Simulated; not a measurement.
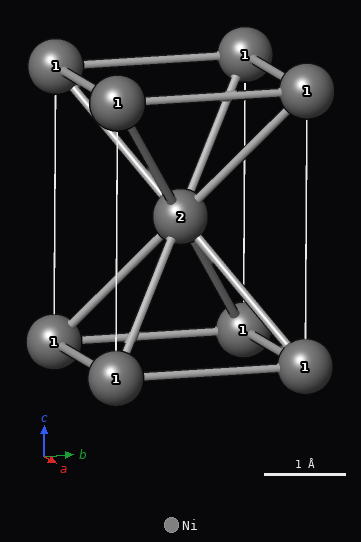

**Figure 1.** The input geometry (ball-and-stick view of the cell of the calculation, seen slightly off an axis; atoms are numbered from 1 in the order of the input). Near neighbours in the crystal (not all of them lie inside the picture): Ni has 12 Ni at 2.47 to 2.51 Å.

Run report: Ni, single-point calculation

System: Ni (C2/m, 2 atoms in the cell).
Method: DFT, PBE, dispersion d4, plane waves, PAW, spin-polarised.

The structure derives from an entry of the Crystallography Open Database. Figures and captions count atoms from 1; the log counts them from 0 in places.

### Input
```yaml
crystal:
  lattice:
    - [1.7592606535, 1.7592606535, 0.0]
    - [-1.7592606535, 1.7592606535, 0.0]
    - [0.0497594055, 0.0497594055, 3.518521307]
  atoms:
    - { symbol: Ni, position: [0.0, 0.0, 0.0], spin: 0.75 }
    - { symbol: Ni, position: [0.5, 0.5, 0.5], spin: 0.75 }
basis:
  ecutwfc: 420
kpoints:
  mp_grid: { grid: [20, 20, 14] }
hamiltonian:
  xc: pbe
  dispersion: d4
scf:
  occupations: { method: gaussian, width: 0.1 }
  mixing: { preconditioner: none }
output:
  forces: true
  eigenvalues: true
  stress: true
magnetization:
  spin_polarized: true
```

Launch command:
```bash
dft run input.yaml --threads 1 --pin off --max-ram 2560MiB --backend cpu --events-out ev --progress --plain --runs-dir out
```

### Output
```
Engine: dft, x86_64-unknown-linux-gnu
Pseudopotentials: kind: paw
Pseudopotential: Ni, paw, valence charge 18, recommended cutoff 420 eV (normal), Ni.paw
Functional definition: PBE
  parameter kappa = 0.804
  parameter beta = 0.06672455060314922
  exchange = pbe_x(kappa = kappa, mu = beta*pi^2/3)
  correlation = pbe_c(beta = beta)
Crystal: 2 atoms, lattice volume = 21.780 Å³
Basis set: ecut = 420 eV, 409 PW (Γ), exchange–correlation on 36×36×48 points (8 copies of the dense FFT grid, shifted against one another)
Bands: 23, of which v1, the nominal top of the filled ones, is band 18 counted from 1 (17 counted from 0)
Symmetry: 8 space group operations
Space group: C2/m (ITA 12), of the structure as read, at distance tolerance 2.8e-5 Å
Magnetic group: BNS 12.58 (UNI 65), of the structure as read, at distance tolerance 2.8e-5 Å
k-points: 1562 of 5600
Non-local potential: Ni, projectors of the file, l = 0: 3, l = 1: 2, l = 2: 3, l = 3: 1
PAW form: soft (Blöchl's): semilocal exchange-correlation on the pseudo side does not see the compensation charge
PAW one-centre angular grid: Ni, 590 points (default); XC on 64 Gauss nodes
Initial density: superposition of atomic densities (chi_scale 0.1, normalization cell)
Starting moments: Σ|m| = 1.5 μB on 2 of 2 sites
Initial wavefunctions: pseudopotential atomic-orbital guess
Functional: x = pbe(κ = 0.804, μ = 0.2195149727645171), c = pbe(β = 0.06672455060314922)
iter 1 solved again at ethr=2.86e-3 eV; its pass at ethr=3.10e-3 eV (dr2=1.03e0 eV) is discarded
SCF iter   1: F=—  HF=-11678.810322 eV  |F-HF|=—  |Δ(HF+E_count)|=         —  Δρ=8.16e-2 (↑1.12e-2 ↓8.16e-2)  dr2=1.03e0  dr2_m=2.88e-1  M=1.696 μB ∫|m|=1.798 μB  β_m=0.30  ethr=2.86e-3  ⟨swp⟩=1.0  Hψ=355231  notcnv=0
Mixer restart at iter 1: flushing history
SCF iter   2: F=—  HF=-11678.615237 eV  |F-HF|=—  |Δ(HF+E_count)|=   1.95e-1  Δρ=4.27e-2 (↑4.27e-2 ↓2.04e-2)  dr2=3.58e-1  dr2_m=3.81e-2  M=1.497 μB ∫|m|=1.619 μB  β_m=0.26  ethr=2.86e-3  ⟨swp⟩=2.1  Hψ=116509  notcnv=0
SCF iter   3: F=—  HF=-11679.090004 eV  |F-HF|=—  |Δ(HF+E_count)|=   4.75e-1  Δρ=2.13e-2 (↑2.13e-2 ↓1.03e-2)  dr2=4.13e-2  dr2_m=2.72e-2  M=1.491 μB ∫|m|=1.623 μB  β_m=0.55  ethr=9.94e-4  ⟨swp⟩=2.7  Hψ=134846  notcnv=0  defer=1071
SCF iter   4: F=—  HF=-11680.162994 eV  |F-HF|=—  |Δ(HF+E_count)|=    1.07e0  Δρ=2.12e-2 (↑1.03e-2 ↓2.12e-2)  dr2=1.21e-1  dr2_m=8.45e-3  M=1.338 μB ∫|m|=1.507 μB  β_m=0.78  ethr=1.15e-4  ⟨swp⟩=2.0  Hψ=132181  notcnv=0  defer=1071
SCF iter   5: F=—  HF=-11680.354033 eV  |F-HF|=—  |Δ(HF+E_count)|=   1.91e-1  Δρ=5.91e-3 (↑1.91e-3 ↓5.91e-3)  dr2=7.03e-3  dr2_m=9.83e-4  M=1.286 μB ∫|m|=1.468 μB  β_m=0.87  ethr=1.15e-4  ⟨swp⟩=2.0  Hψ=133926  notcnv=0  defer=1084
SCF iter   6: F=—  HF=-11680.355776 eV  |F-HF|=—  |Δ(HF+E_count)|=   1.74e-3  Δρ=1.90e-3 (↑5.07e-4 ↓1.90e-3)  dr2=6.87e-4  dr2_m=1.20e-4  M=1.283 μB ∫|m|=1.466 μB  β_m=0.93  ethr=1.95e-5  ⟨swp⟩=2.0  Hψ=106245  notcnv=0  defer=1084
SCF iter   7: F=—  HF=-11680.356052 eV  |F-HF|=—  |Δ(HF+E_count)|=   2.76e-4  Δρ=1.27e-4 (↑2.01e-5 ↓1.27e-4)  dr2=2.32e-6  dr2_m=7.35e-7  M=1.280 μB ∫|m|=1.464 μB  β_m=0.96  ethr=1.91e-6  ⟨swp⟩=2.0  Hψ=100223  notcnv=0  defer=1084
SCF iter   8: F=—  HF=-11680.356052 eV  |F-HF|=—  |Δ(HF+E_count)|=   2.76e-7  Δρ=2.22e-5 (↑2.22e-5 ↓2.14e-5)  dr2=1.97e-7  dr2_m=4.96e-9  M=1.280 μB ∫|m|=1.464 μB  β_m=0.90  ethr=6.45e-9  ⟨swp⟩=2.0  Hψ=126303  notcnv=0  defer=1084
SCF iter   9: F=—  HF=-11680.356052 eV  |F-HF|=—  |Δ(HF+E_count)|=   1.77e-8  Δρ=1.13e-5 (↑7.27e-6 ↓1.13e-5)  dr2=4.13e-8  dr2_m=1.27e-9  M=1.280 μB ∫|m|=1.464 μB  β_m=0.95  ethr=5.48e-10  ⟨swp⟩=2.1  Hψ=93019  notcnv=0  defer=1084
SCF iter  10: F=-11680.356052 eV  HF=-11680.356052 eV  |F-HF|=2.26e-9  |Δ(HF+E_count)|=   4.99e-9  Δρ=3.26e-6 (↑1.57e-6 ↓3.26e-6)  dr2=2.85e-9  dr2_m=1.78e-10  M=1.280 μB ∫|m|=1.464 μB  ethr=1.15e-10  ⟨swp⟩=4.0  Hψ=248102  notcnv=0
SCF 1 converged in 10 iterations: F = -11680.356052 eV  dr2 = 2.85e-9
  greatest PAW one-centre occupation: 1.001 electrons in one spin orbital (limit 2), on the Ni atom at site 1 (counted from 0), in its partial waves of l = 1
```

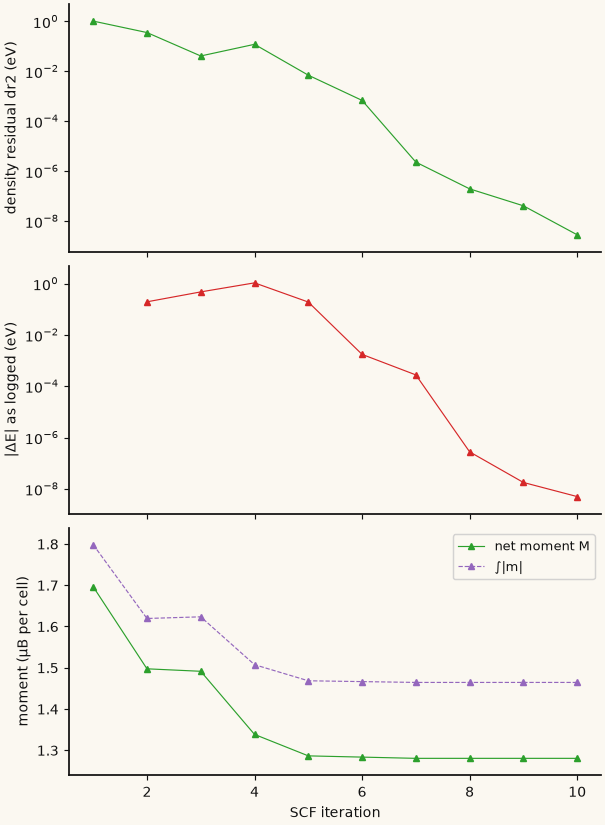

**Figure 2.** Convergence of the self-consistent field: density residual dr2, size of the energy change and magnetic moment against the SCF iteration. The residual comes down, with one marked jump up, by a factor of about 3, at step 4. The net moment goes from 1.7 to 1.3 μB per cell.

```
SCF converged after 10 iterations
Magnetization: 1.2805 μB (18.6402 up, 17.3598 down)
Absolute magnetization: 1.4652 μB (∫|ρ↑−ρ↓|, with the PAW one-centre terms)
Spin contamination: 0.0143 ħ² per cell (⟨S²⟩ above its minimum at these occupations)
Per-site moments (μB) at R_I (Å): [(0.6800324583943627, 1.019108305407045), (0.6800324583943629, 1.019108305407045)]
Free energy (F): -11680.356052 eV
Harris-Foulkes:  -11680.356052 eV  (|F-HF|=2.26e-9)
Internal energy: -11680.339148 eV  (E = F + TS)
E sigma→0 (E₀):  -11680.347600 eV
Entropy (-TS):   -0.016905 eV (-8.452 meV/atom)
Fermi energy:    18.170228 eV
--- Per-component energies (eV) ---
  E_band       = -569.353748
  E_kinetic    = 564.160793
  E_local      = -6877.369302  (includes V_loc(G=0)·N_el)
  E_nonlocal   = 1271.032455
  E_hartree    = 2870.735851
  E_xc         = -169.593193
  E_vxc        = -218.689694  (∫ρ·V_xc dr)
  E_paw        = -3259.218688  (= ΣΔE_a)
  E_vpaw       = -1049.966489  (= ΣTr[D̂ρ^β])
  E_aug_tail   = 0.001035  (compensation charges beyond the density's cutoff)
  E_ewald      = -6079.179166
  E_disp       = -0.908933  (pairwise vdW)
  E_smearing   = -0.016905  (= −TS)
  E_closure    = 0.000000  (closes the sum)
  Σ components = -11680.356052   (vs F -11680.356052, Δ=0.00e0)
--- Forces (eV/Å), atoms counted from 1 ---
  atom   1  Ni     0.00000000     0.00000000     0.00000000
  atom   2  Ni     0.00000000     0.00000000     0.00000000
  max |Σ_I F_I| component: 6.98e-29 eV/Å
--- Stress (GPa, compression-positive) ---
       -6.164982      -0.029508      -1.865358
       -0.029508      -6.164982      -1.865358
       -1.865360      -1.865360      -6.070530
  P = ⅓ Tr σ = -6.1335 GPa (-61.335 kbar)
--- Band table (eV; the first three rows and the last of 3124) ---
  k-point 0 ↑: bands = ["-85.5179", "-85.4734", "-45.9862", "-45.8567", "-45.8523", "-45.7863", "-45.7748", "-45.7643", "9.0436", "13.4607", "13.9180", "15.6300", "15.6899", "15.7597", "16.8896", "16.8923", "17.5958", "17.6716", "17.6818", "20.5090", "27.2967", "32.8873", "32.8979"]
  k-point 1 ↑: bands = ["-85.5174", "-85.4739", "-45.9837", "-45.8557", "-45.8513", "-45.7884", "-45.7758", "-45.7659", "9.1103", "13.4651", "13.9386", "15.6252", "15.7088", "15.7590", "16.8673", "16.9009", "17.5847", "17.6380", "17.6500", "20.1493", "27.7736", "32.9909", "32.9999"]
  k-point 2 ↑: bands = ["-85.5157", "-85.4756", "-45.9764", "-45.8527", "-45.8483", "-45.7948", "-45.7788", "-45.7704", "9.3092", "13.4694", "13.9995", "15.5812", "15.7650", "15.7877", "16.8021", "16.9263", "17.5326", "17.5406", "17.5773", "19.3003", "28.9796", "33.2951", "33.3030"]
  k-point 1561 ↓: bands = ["-84.6176", "-84.6176", "-45.0895", "-45.0895", "-45.0881", "-45.0881", "-45.0243", "-45.0243", "14.7438", "14.7438", "15.6699", "15.6699", "15.6702", "15.6702", "17.3936", "17.3936", "18.5701", "18.5701", "25.9925", "25.9925", "25.9949", "25.9949", "28.2399"]
```

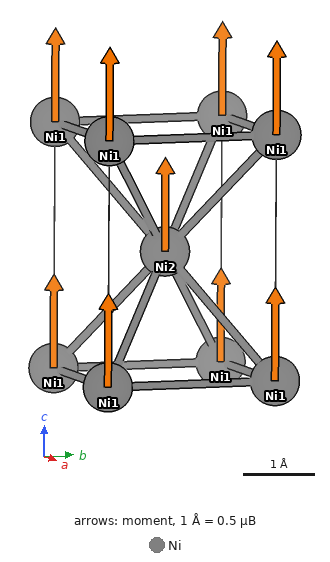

**Figure 3.** Magnetic moments of the sites as orange arrows (ball-and-stick view of the cell of the calculation, seen slightly off an axis; atoms are numbered from 1 in the order of the input); small moments hardly show. The run is collinear, so the axis drawn is arbitrary. Site moments: Ni1, Ni2 (0.68 μB). They are counted near the atoms and needn't add up to the moment of the cell.

### Key numbers

| quantity | value |
| --- | --- |
| outcome | converged |
| space group (tolerance 0.01 Å) | C2/m (12) |
| electrons treated | 36 |
| free energy | −11680.3561 eV |
| Fermi energy | 18.170 eV |
| gap on the k-point mesh | none (metallic) |
| net moment of the cell | 1.28 μB |
| integrated absolute moment | 1.47 μB |
| pressure | −6.13 GPa |
| largest force (length of the vector) | under 0.001 eV/Å |
| hardware | 1 thread of AMD EPYC (Zen 3), 32 GiB of memory available, shared host |
| wall time | 2.5 min |
| peak memory | 1.4 GiB |

### Remarks

Settings chosen away from the usual ones: scf.mixing.preconditioner set to none; hamiltonian.dispersion set to d4. The cell is under a tension of 6.1 GPa at this level, so it is not at its equilibrium volume.
